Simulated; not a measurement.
# Optical absorption of SrCl₂ by LDA, r²SCAN and PBE

SrCl₂, cubic, space group Fm3̄m (No. 225), a = 6.977 Å. The same cell was run with LDA, r²SCAN and PBE on 6 × 6 × 6 k-points, from independent transitions between the bands. The plot shows ε₂.

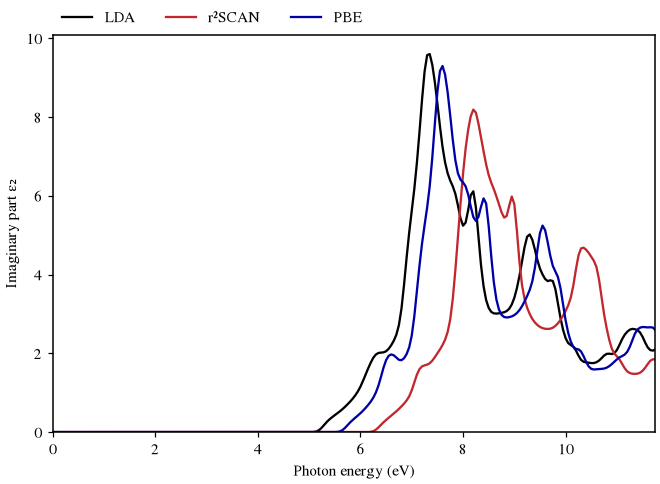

```
functional  smallest vertical gap (eV)    ε∞
       LDA                        5.16  3.36
    r²SCAN                        5.99  2.99
       PBE                        5.51  3.21
```

r²SCAN opens the widest vertical gap, 5.99 eV, 0.83 eV more than LDA, and has the lowest ε∞. Small bumps can be left over from the k-mesh. The attraction between electron and hole is left out; with a gap this wide it binds excitons that shape the first part of a measured spectrum. Local fields are left out. With LDA the smallest gap of all, 4.88 eV on the mesh, is indirect; the weak absorption that sets in there needs phonons and is missing here. All of these functionals as a rule give too small a gap.

Unless a measurement is named, the values are calculated.

What the underlying runs cost (SCF and optical response, SrCl2, 3 atoms, k-mesh 6×6×6, dense mesh 6×6×6), all on 4 threads of Intel Xeon Platinum 8559C (Emerald Rapids), shared host:

| level | cutoff | wall time |
| --- | --- | --- |
| PBE | 420 eV | 3.3 s |
| LDA | 420 eV | 3.6 s |
| r2SCAN | 500 eV | 5.7 s |
